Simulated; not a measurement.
# CH₅FNSi radical: one molecule under many settings, part 2 of 2

Gaussian basis; the settings change from run to run.

## (7) wB97X/def2-TZVPD

This run has coordinates scaled by 0.96, a point charge of 2.00 e beside it.

in.yaml

```yaml
crystal:
  periodic: [false, false, false]
  atoms:
    - {symbol: C, position_ang: [-0.612275, 1.224781, -0.524375]}
    - {symbol: Si, position_ang: [0.424271, -0.184025, -0.341627]}
    - {symbol: N, position_ang: [0.134756, -0.899308, 1.095009]}
    - {symbol: F, position_ang: [0.153169, -1.079055, -1.568687]}
    - {symbol: H, position_ang: [-1.020007, 1.501827, -1.442416]}
    - {symbol: H, position_ang: [-0.813781, 1.876876, 0.262980]}
    - {symbol: H, position_ang: [1.819795, 0.094944, -0.387966]}
    - {symbol: H, position_ang: [0.762830, -1.527810, 1.474966]}
    - {symbol: H, position_ang: [-0.763895, -1.052678, 1.415700]}
basis:
  gaussian: {orbitals: def2-TZVPD, point_charges: [{charge: 2.00, position_ang: [5.781, -0.608, -0.364]}]}
magnetization: {spin_polarized: true, initial_magnetization: 1}
hamiltonian: {xc: {name: wB97X}}
```

Command:

```bash
$ dft run in.yaml --threads 4 --pin off --events-out ev --progress --plain --max-ram 10444MiB
```

The log of the run (excerpt; [...] marks lines left out):

```text
Functional definition: wB97X
  name "wB97X"
  cite "Chai & Head-Gordon, J. Chem. Phys. 128, 084106 (2008) doi:10.1063/1.2834918"
  cite "Becke, J. Chem. Phys. 107, 8554 (1997) doi:10.1063/1.475007"
[...]
  # The coefficients of nought are those of the uniform gas.
[...]
      + exact_x_lr(omega)
[...]
      + integral(e_c_pw_opposite_spin*poly(b97_u_opposite, 1, cos1, cos2, cos3, cos4))
1089 factors; their error is unknown
388 factors; integrals over basis functions are off by at most 1.5e-5 eV
[...]
mean field -13205.49120195 eV, -485.2928506683 hartree, gradient 7.2e-5 eV, S^2 0.753126; 0 other end points of the search recorded, 0 dependent functions left out
reference -13205.49116099 eV, -485.2928491631 hartree; 21, 20 occupied and 181, 182 virtual orbitals, 1089 factors
Total energy: -13205.49116099 eV, -485.2928491631 hartree
```

Run time: 10 s. Hardware: 4 threads of Arm Neoverse V1, shared host; peak memory 0.76 GiB.

⟨S²⟩ 0.753.

## (8) PBE0-DH/def2-TZVPP

Options: relativity set to scalar, high accuracy, the search for lower states set to off.

in.yaml

```yaml
crystal:
  periodic: [false, false, false]
  atoms:
    - {symbol: C, position_ang: [-0.637786, 1.275813, -0.546224]}
    - {symbol: Si, position_ang: [0.441949, -0.191692, -0.355862]}
    - {symbol: N, position_ang: [0.140371, -0.936780, 1.140634]}
    - {symbol: F, position_ang: [0.159551, -1.124016, -1.634049]}
    - {symbol: H, position_ang: [-1.062507, 1.564403, -1.502517]}
    - {symbol: H, position_ang: [-0.847688, 1.955079, 0.273938]}
    - {symbol: H, position_ang: [1.895620, 0.098901, -0.404131]}
    - {symbol: H, position_ang: [0.794615, -1.591469, 1.536423]}
    - {symbol: H, position_ang: [-0.795724, -1.096540, 1.474687]}
basis:
  gaussian: {orbitals: def2-TZVPP}
magnetization: {spin_polarized: true, initial_magnetization: 1}
hamiltonian: {xc: {name: PBE0-DH}, pseudopotentials: {relativity: scalar}}
accuracy: high
scf: {lower_state_search: off}
output: {forces: true}
```

Same command.

The log of the run (excerpt; [...] marks lines left out):

```text
Functional definition: PBE0-DH
  name "PBE0-DH"
  cite "Brémond & Adamo, J. Chem. Phys. 135, 024106 (2011) doi:10.1063/1.3604569"
  cite "Perdew, Burke & Ernzerhof, Phys. Rev. Lett. 77, 3865 (1996) doi:10.1103/PhysRevLett.77.3865"
[...]
3572 factors; integrals over basis functions are off by at most 3.0e-8 eV
[...]
mean field -13212.65781442 eV, -485.5562188189 hartree, gradient 7.2e-8 eV, S^2 0.755442; 0 other end points of the search recorded, 0 dependent functions left out
8 core orbitals not correlated: weight in the atoms' cores, before any rotation towards them, 1.000 or more for the frozen orbitals, at most 0.000 for the correlated occupied ones
reference -13212.65781639 eV, -485.5562188911 hartree; 13, 12 occupied and 184, 185 virtual orbitals, 3572 factors
second order -23.88009997 eV of doubles, -0.00000000 eV of singles
[...]
Atom 0 at    -0.637786     1.275813    -0.546224 Å, force    -0.028761     0.056031    -0.015916 eV/Å
Atom 1 at     0.441949    -0.191692    -0.355862 Å, force     0.011917    -0.126155    -0.063298 eV/Å
Atom 2 at     0.140371    -0.936780     1.140634 Å, force    -0.023172    -0.064500    -0.026862 eV/Å
Atom 3 at     0.159551    -1.124016    -1.634049 Å, force     0.047147     0.171340     0.238157 eV/Å
Atom 4 at    -1.062507     1.564403    -1.502517 Å, force     0.064291    -0.048430     0.148436 eV/Å
Atom 5 at    -0.847688     1.955079     0.273938 Å, force     0.033106    -0.108420    -0.125143 eV/Å
Atom 6 at     1.895620     0.098901    -0.404131 Å, force    -0.156601    -0.031376    -0.000966 eV/Å
Atom 7 at     0.794615    -1.591469     1.536423 Å, force    -0.147316     0.129053    -0.084482 eV/Å
Atom 8 at    -0.795724    -1.096540     1.474687 Å, force     0.199389     0.022457    -0.069928 eV/Å
Dipole moment:    -0.119396     0.066083     0.363979 e Å
Checks for a lower state left out: starts, cluster_reference, orbital_swaps, neighbouring_geometries, increment
```

Wall time 56 s (4 threads of Arm Neoverse V1, shared host); peak memory 1.6 GiB.

Largest force 0.297 eV/Å, dipole 1.87 D, ⟨S²⟩ 0.755.

## (9) BLYP/pcseg-2

Set apart from the defaults: atoms shaken by 0.08 Å, D3(BJ) with three-body dispersion, high accuracy.

in.yaml

```yaml
crystal:
  periodic: [false, false, false]
  atoms:
    - {symbol: C, position_ang: [-0.483595, 1.254975, -0.533165]}
    - {symbol: Si, position_ang: [0.577381, -0.266489, -0.342031]}
    - {symbol: N, position_ang: [0.017501, -0.882169, 0.992539]}
    - {symbol: F, position_ang: [0.180198, -0.949350, -1.514677]}
    - {symbol: H, position_ang: [-1.138829, 1.626220, -1.581720]}
    - {symbol: H, position_ang: [-1.039074, 2.104134, 0.072130]}
    - {symbol: H, position_ang: [1.864432, 0.073915, -0.297804]}
    - {symbol: H, position_ang: [0.813471, -1.663601, 1.580482]}
    - {symbol: H, position_ang: [-0.748187, -1.127541, 1.588799]}
basis:
  gaussian: {orbitals: pcseg-2}
magnetization: {spin_polarized: true, initial_magnetization: 1}
hamiltonian: {xc: {name: BLYP}, dispersion: d3bjatm}
accuracy: high
```

Launched as before.

The log of the run:

```text
Functional definition: BLYP
  name "BLYP"
  cite "Becke, Phys. Rev. A 38, 3098 (1988) doi:10.1103/PhysRevA.38.3098"
  cite "Lee, Yang & Parr, Phys. Rev. B 37, 785 (1988) doi:10.1103/PhysRevB.37.785"
  parameter beta = 0.0042
  parameter a = 0.04918
  parameter b = 0.132
  parameter c = 0.2533
  parameter d = 0.349
  exchange = b88_x(beta = beta)
  correlation = lyp_c(a = a, b = b, c = c, d = d)
3577 factors; integrals over basis functions are off by at most 2.8e-8 eV
mean field evaluation 1: about -13184.4216 eV, gradient 6.7e1 eV
mean field evaluation 2: about -13121.3438 eV, gradient 1.2e2 eV
mean field evaluation 4: about -13201.3822 eV, gradient 1.4e1 eV
mean field evaluation 8: about -13202.0407 eV, gradient 5.8e-1 eV
mean field evaluation 16: about -13202.0424 eV, gradient 2.3e-4 eV
mean field -13202.04240003 eV, -485.1661095355 hartree, gradient 4.5e-8 eV, S^2 0.753621; 0 other end points of the search recorded, 0 dependent functions left out
reference -13202.04246077 eV, -485.1661117674 hartree; 21, 20 occupied and 173, 174 virtual orbitals, 3577 factors
Total energy: -13202.38671802 eV, -485.1787629879 hartree
```

Wall time 11 s (4 threads of Arm Neoverse V1, shared host); peak memory 0.97 GiB.

⟨S²⟩ 0.754.

## (10) rPW86-PBE/def2-mTZVPP

Options: D4 dispersion.

in.yaml

```yaml
crystal:
  periodic: [false, false, false]
  atoms:
    - {symbol: C, position_ang: [-0.637786, 1.275813, -0.546224]}
    - {symbol: Si, position_ang: [0.441949, -0.191692, -0.355862]}
    - {symbol: N, position_ang: [0.140371, -0.936780, 1.140634]}
    - {symbol: F, position_ang: [0.159551, -1.124016, -1.634049]}
    - {symbol: H, position_ang: [-1.062507, 1.564403, -1.502517]}
    - {symbol: H, position_ang: [-0.847688, 1.955079, 0.273938]}
    - {symbol: H, position_ang: [1.895620, 0.098901, -0.404131]}
    - {symbol: H, position_ang: [0.794615, -1.591469, 1.536423]}
    - {symbol: H, position_ang: [-0.795724, -1.096540, 1.474687]}
basis:
  gaussian: {orbitals: def2-mTZVPP}
magnetization: {spin_polarized: true, initial_magnetization: 1}
hamiltonian: {xc: {name: rPW86-PBE}, dispersion: d4}
output: {forces: true}
```

Same command.

The log of the run (excerpt; [...] marks lines left out):

```text
Functional definition: rPW86-PBE
  name "rPW86-PBE"
  cite "Murray, Lee & Langreth, J. Chem. Theory Comput. 5, 2754 (2009) doi:10.1021/ct900365q"
  cite "Perdew, Burke & Ernzerhof, Phys. Rev. Lett. 77, 3865 (1996) doi:10.1103/PhysRevLett.77.3865"
  parent pbe
[...]
1024 factors; their error is unknown
[...]
mean field -13224.49382274 eV, -485.9911841018 hartree, gradient 2.1e-5 eV, S^2 0.752872; 0 other end points of the search recorded, 0 dependent functions left out
[...]
reference -13224.49391824 eV, -485.9911876112 hartree; 21, 20 occupied and 98, 99 virtual orbitals, 1024 factors
Total energy: -13224.67106416 eV, -485.9976976037 hartree
Atom 0 at    -0.637786     1.275813    -0.546224 Å, force    -0.089714     0.134169     0.001316 eV/Å
Atom 1 at     0.441949    -0.191692    -0.355862 Å, force     0.392387     0.620000     0.246982 eV/Å
Atom 2 at     0.140371    -0.936780     1.140634 Å, force     0.000223     0.025479     0.356886 eV/Å
Atom 3 at     0.159551    -1.124016    -1.634049 Å, force    -0.177362    -0.631064    -0.877745 eV/Å
Atom 4 at    -1.062507     1.564403    -1.502517 Å, force    -0.061811     0.044783    -0.132238 eV/Å
Atom 5 at    -0.847688     1.955079     0.273938 Å, force    -0.039447     0.103840     0.112858 eV/Å
Atom 6 at     1.895620     0.098901    -0.404131 Å, force     0.082302     0.018693     0.011732 eV/Å
Atom 7 at     0.794615    -1.591469     1.536423 Å, force     0.185158    -0.234857     0.150933 eV/Å
Atom 8 at    -0.795724    -1.096540     1.474687 Å, force    -0.291736    -0.081043     0.129276 eV/Å
Dipole moment:    -0.105745     0.058837     0.360497 e Å
```

Run time: 4.1 s. Hardware: 4 threads of Arm Neoverse V1, shared host; peak memory 0.25 GiB.

Largest force 1.096 eV/Å, dipole 1.83 D, ⟨S²⟩ 0.753.

## (11) All runs side by side

| level | charge | multiplicity | geometry | functions | energy (eV) | time |
| --- | --- | --- | --- | --- | --- | --- |
| PBEsol/6-31G* | 0 | 2 | relaxed | 74 | -13159.894 | 2.4 s |
| revPBE/def2-SVPD | 0 | 2 | shaken | 127 | -13192.419 | 2.9 s |
| revPBE0/aug-pcseg-2 | 0 | 2 | shaken | 303 | -13195.902 | 9.5 s |
| rPW86-PBE/def2-TZVP | 0 | 4 | relaxed | 160 | -13218.431 | 9 s |
| r2SCANh/cc-pVTZ-DK | 1 | 1 | relaxed | 194 | -13213.368 | 6.5 s |
| wB97X/def2-TZVPD | 0 | 2 | scaled, point charge | 202 | -13205.491 | 10 s |
| PBE0-DH/def2-TZVPP | 0 | 2 | relaxed | 205 | -13215.643 | 56 s |
| BLYP/pcseg-2 | 0 | 2 | shaken | 194 | -13202.387 | 11 s |
| rPW86-PBE/def2-mTZVPP | 0 | 2 | relaxed | 119 | -13224.671 | 4.1 s |

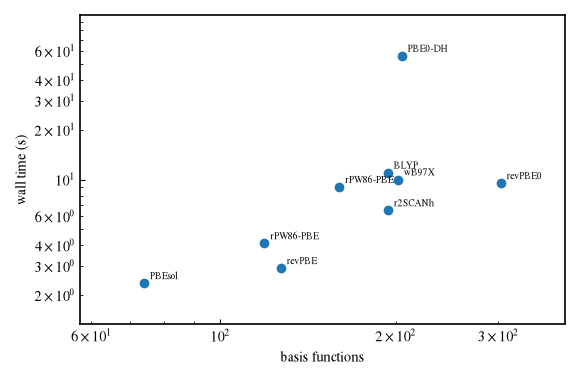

Wall time against the number of basis functions (shared host).

## (12) Outcome

What follows sums up all 2 parts.

```
                                         quantity                     value
                                             runs                         9
                                         quickest      PBEsol/6-31G*, 2.4 s
                                          slowest  PBE0-DH/def2-TZVPP, 56 s
spread of total energies, same state and geometry                   64.8 eV
                  dipole, same state and geometry            1.83 to 1.87 D
```

What this shows: PBE0-DH/def2-TZVPP took 24 times as long as PBEsol/6-31G*. The jobs differ in tasks and options as well as level. Total energies at one charge and spin differ by 65 eV between levels, so only differences within one level mean anything. Some of these runs are scalar-relativistic and others not, which shifts the totals of all-electron atoms past neon by several eV an atom and more; core potentials, where a basis has them, take the core out of the total altogether. At the PBE0-D4/def2-TZVP geometry and in the same state, the sound runs without point charges leave forces up to 1.10 eV/Å (rPW86-PBE/def2-mTZVPP), against 16.8 eV/Å where the atoms were moved.
